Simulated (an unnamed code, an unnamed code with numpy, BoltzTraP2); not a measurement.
# BAs: band edges, effective masses and transport, part 3 of 3

How do electrons and holes move in BAs? Find the band edges, their curvature and the transport coefficients against doping.

unnamed code; DFT LDA, scalar-relativistic, plane waves, PAW.

So far, gap on the ground-state mesh (eV): step 2 (a first look on a coarse mesh) 1.23; step 3 (k-mesh 10×10×10, smearing width 0.02 eV) 1.13; step 7 (k-mesh 10×10×10, smearing width 0.01 eV, other band count) 1.13. Also hole density-of-states mass at 300 K (m_e): step 8 (transport from the interpolated bands) 0.829.

**9. BoltzTraP2 (continued)**

Resolved: 1.6 or more steps of the interpolation mesh to the thermal or Fermi wavevector, and some 400 points in the thermal shell; interpolated between the rows of .condtens and .halltens to the stated doping; x, y and z agree. Transport, by row:

| T (K) | doping (cm^-3, + holes) | mu - E_VBM (eV) | S x (uV/K) | sigma/tau x (1/(Ω m s)) | kappa_e/tau x (W/(m K s)) | R_H xyz, B along z (cm³/C) | resolved by the mesh |
| --- | --- | --- | --- | --- | --- | --- | --- |
| 250 | -1.00e21 | 1.394 | -37.3 | 7.49e19 | 4.48e14 | -0.00455 | no |
| 250 | -3.00e20 | 1.254 | -68.9 | 2.58e19 | 1.41e14 | -0.0175 | no |
| 250 | -1.00e20 | 1.185 | -124.9 | 8.90e18 | 4.54e13 | -0.0538 | no |
| 250 | -3.00e19 | 1.142 | -213.8 | 2.74e18 | 1.27e13 | -0.178 | no |
| 250 | -1.00e19 | 1.113 | -304.8 | 9.22e17 | 4.06e12 | -0.53 | no |
| 250 | -1.00e18 | 1.061 | -502.4 | 9.22e16 | 3.94e11 | -5.31 | no |
| 250 | 1.00e18 | 0.0557 | 478.1 | 9.63e16 | 5.37e11 | 5.71 | no |
| 250 | 1.00e19 | 0.0012 | 284.4 | 1.01e18 | 5.55e12 | 0.545 | no |
| 250 | 3.00e19 | -0.0307 | 203.7 | 3.09e18 | 1.62e13 | 0.173 | no |
| 250 | 1.00e20 | -0.0765 | 119.6 | 1.05e19 | 4.83e13 | 0.0492 | no |
| 250 | 3.00e20 | -0.1522 | 62.6 | 2.93e19 | 1.57e14 | 0.0134 | no |
| 250 | 1.00e21 | -0.3327 | 23.1 | 8.51e19 | 4.88e14 | 0.00389 | no |
| 500 | -1.00e21 | 1.386 | -68.5 | 7.42e19 | 8.67e14 | -0.0045 | yes |
| 500 | -3.00e20 | 1.241 | -125.8 | 2.48e19 | 2.58e14 | -0.0172 | no |
| 500 | -1.00e20 | 1.16 | -202.3 | 8.56e18 | 8.28e13 | -0.0529 | yes |
| 500 | -3.00e19 | 1.095 | -299.1 | 2.61e18 | 2.42e13 | -0.177 | yes |
| 500 | -1.00e19 | 1.044 | -391.7 | 8.73e17 | 7.98e12 | -0.531 | yes |
| 500 | -1.00e18 | 0.9433 | -589.3 | 8.75e16 | 7.93e11 | -5.31 | yes |
| 500 | 1.00e18 | 0.1666 | 571.2 | 9.96e16 | 8.61e11 | 5.03 | no |
| 500 | 1.00e19 | 0.0651 | 373.8 | 9.97e17 | 8.62e12 | 0.5 | no |
| 500 | 3.00e19 | 0.013 | 281.4 | 2.99e18 | 2.59e13 | 0.165 | no |
| 500 | 1.00e20 | -0.0541 | 183.9 | 9.86e18 | 8.75e13 | 0.0482 | no |
| 500 | 3.00e20 | -0.1435 | 103.8 | 2.82e19 | 2.79e14 | 0.0155 | no |
| 500 | 1.00e21 | -0.328 | 51.4 | 8.26e19 | 9.51e14 | 0.00455 | no |
| 750 | -1.00e21 | 1.373 | -101.3 | 7.33e19 | 1.24e15 | -0.00438 | yes |
| 750 | -3.00e20 | 1.217 | -171.4 | 2.39e19 | 3.67e14 | -0.0165 | no |
| 750 | -1.00e20 | 1.119 | -254.4 | 8.20e18 | 1.19e14 | -0.0511 | yes |
| 750 | -3.00e19 | 1.032 | -353.9 | 2.49e18 | 3.54e13 | -0.172 | yes |
| 750 | -1.00e19 | 0.9577 | -447.3 | 8.33e17 | 1.18e13 | -0.516 | yes |
| 750 | -1.00e18 | 0.8076 | -644.3 | 8.35e16 | 1.26e12 | -5.16 | yes |
| 750 | 1.00e18 | 0.2962 | 618.3 | 9.60e16 | 1.29e12 | 4.87 | yes |
| 750 | 1.00e19 | 0.1457 | 421 | 9.58e17 | 1.21e13 | 0.486 | yes |
| 750 | 3.00e19 | 0.071 | 327.4 | 2.87e18 | 3.65e13 | 0.161 | yes |
| 750 | 1.00e20 | -0.0197 | 227.2 | 9.44e18 | 1.24e14 | 0.0479 | yes |
| 750 | 3.00e20 | -0.1265 | 142.5 | 2.72e19 | 3.92e14 | 0.0158 | no |
| 750 | 1.00e21 | -0.3198 | 75.1 | 8.15e19 | 1.35e15 | 0.00465 | yes |

**10. Transport again, with the gap or the interpolation changed**

A gap that is too small overstates the minority carriers when hot, so the conduction bands are shifted up rigidly.

This step: DFT LDA, scalar-relativistic, plane waves, PAW (unnamed code with numpy post-processing).

This step gave:

| Item | Value |
| --- | --- |
| gap used | 1.72 eV |

Mean of the diagonal. Seebeck coefficient against n-type doping:

| n-type doping (cm^-3) | 300 K (μV/K) | 600 K (μV/K) | 900 K (μV/K) |
| --- | --- | --- | --- |
| 1.0e17 | -724 | -813 | -869 |
| 1.0e18 | -525 | -615 | -672 |
| 3.0e18 | -431 | -520 | -578 |
| 1.0e19 | -328 | -417 | -474 |
| 3.0e19 | -237 | -324 | -380 |
| 1.0e20 | -146 | -225 | -280 |
| 3.0e20 | -81 | -145 | -195 |
| 1.0e21 | -40.6 | -82.3 | -120 |

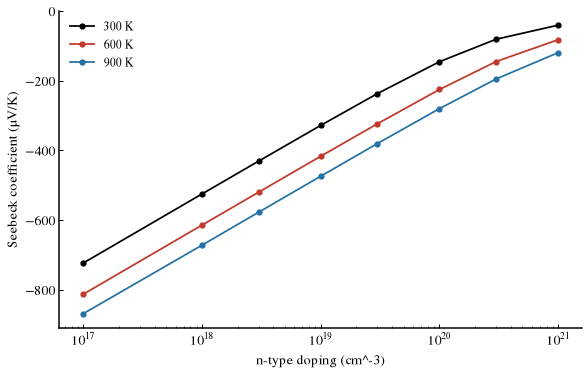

Seebeck coefficient, plotted against n-type doping.

Mean of the diagonal. Seebeck coefficient against p-type doping:

| p-type doping (cm^-3) | 300 K (μV/K) | 600 K (μV/K) | 900 K (μV/K) |
| --- | --- | --- | --- |
| 1.0e17 | 700 | 790 | 838 |
| 1.0e18 | 502 | 592 | 641 |
| 3.0e18 | 409 | 497 | 546 |
| 1.0e19 | 309 | 394 | 443 |
| 3.0e19 | 223 | 301 | 349 |
| 1.0e20 | 135 | 202 | 248 |
| 3.0e20 | 65.7 | 121 | 162 |
| 1.0e21 | 30.9 | 60.6 | 88.4 |

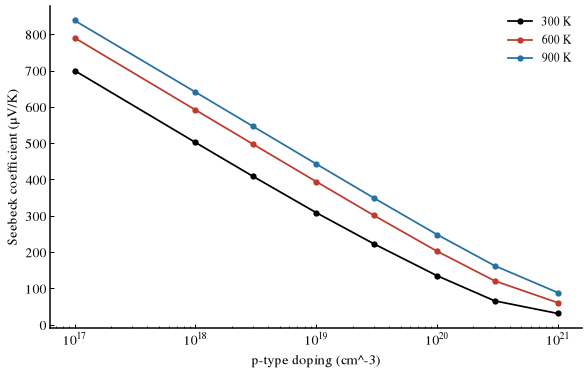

Seebeck coefficient, plotted against p-type doping.

Settings: bands on 24×24×24 points, 2526 star functions (5 a point), sums on 120×120×120; conduction bands shifted by 0.59 eV, to a gap of 1.72 eV (a typed value near the measured gaps).

For p-type 1e18 cm⁻³ at 900 K the Seebeck coefficient goes from 622 to 641 µV/K.

**11. Outcome**

```
gap                                                      : 1.129 eV, indirect
valence-band maximum                                     : Γ
conduction-band minimum                                  : Γ–X at 0.80
electron masses (mₑ)                                     : 0.214, 0.214, 1.11
electron valleys                                         : 6
hole masses along [100], from the top branch down (mₑ)   : 0.233, 0.233, 0.225
hole masses along [111], from the top branch down (mₑ)   : 0.562, 0.562, 0.106
Seebeck coefficient at 300 K, n-type 1e19 cm⁻³ (x, y, z) : -328, -328, -328 µV/K
Seebeck coefficient at 300 K, p-type 1e19 cm⁻³ (x, y, z) : 309, 309, 309 µV/K
```

**Reading.** BAs has an indirect gap of 1.13 eV at this level, from Γ to Γ–X at 0.80, with conductivity masses of 0.29 mₑ (from the curvature) for electrons and 0.28 mₑ (thermal average) for holes. The conduction valley is strongly anisotropic: its heaviest mass is 5.2 times its lightest. The valence top is 3-fold degenerate, so holes have several branches whose masses depend on direction. Spin–orbit coupling, left out here, would split a branch off, which lowers the hole density of states and the p-type Seebeck coefficient. At 1e20 cm⁻³ and 300 K the power factor over τ is about equal for electrons and holes. At low doping and high temperature, carriers excited across this gap cut the Seebeck coefficient and raise the Lorenz number. Between 1e17 and 1e18 cm⁻³ the Seebeck coefficient of holes falls by 198 µV/K, the (k/e) ln 10 = 198 µV/K a decade of a non-degenerate gas. Semilocal functionals usually give gaps that are too small, and light masses that are too light along with them. Spin–orbit coupling is left out, which can shift and split bands of the heavier elements. The cell is held at the given size, where this functional leaves a pressure of -3.9 GPa; gaps, masses and elastic constants belong to that cell.

Calculation against experiment:

| quantity | measured | LDA |
| --- | --- | --- |
| band gap (direct gap) (eV) | 4.12 | 3.25 (-0.87 eV) |

Measured values from arxiv:1911.04914 (2019).

Verdict: The band gap is off by -0.87 eV: a clear miss. Local and semilocal functionals usually give gaps below the measured ones. An optical gap can lie under the band gap by the exciton's binding. Zero-point and thermal motion shift the measured gap.

Wall times in the study that this comes from, which may hold more runs than are used here (LDA, BAs, 2 atoms), all on 4 threads of Intel Xeon Platinum 8488C (Sapphire Rapids), shared host:

| program | run | k-mesh | cutoff | dense mesh | wall time |
| --- | --- | --- | --- | --- | --- |
| unnamed code | SCF | 10×10×10 | 420 eV | – | 0.55 s |
| unnamed code | SCF, dense-mesh levels and bands, from a saved state | 10×10×10 | 420 eV | 24×24×24 | 2.2 s |
| BoltzTraP2 | BoltzTraP2 interpolation and integration | – | – | 24×24×24 | 8.7 s |

[Launcher and loader lines and one remark on files are left out of these logs.]

[Logs are printed without paths, hosts, clocks, repeated set-up lines and the standing remarks that a program may print on its own settings, such as how far it seeks lower states.]

[Hosts, paths, dates, database ids (printed as entryN), source tags and the programs' standing remarks are cut or masked in the printed files.]
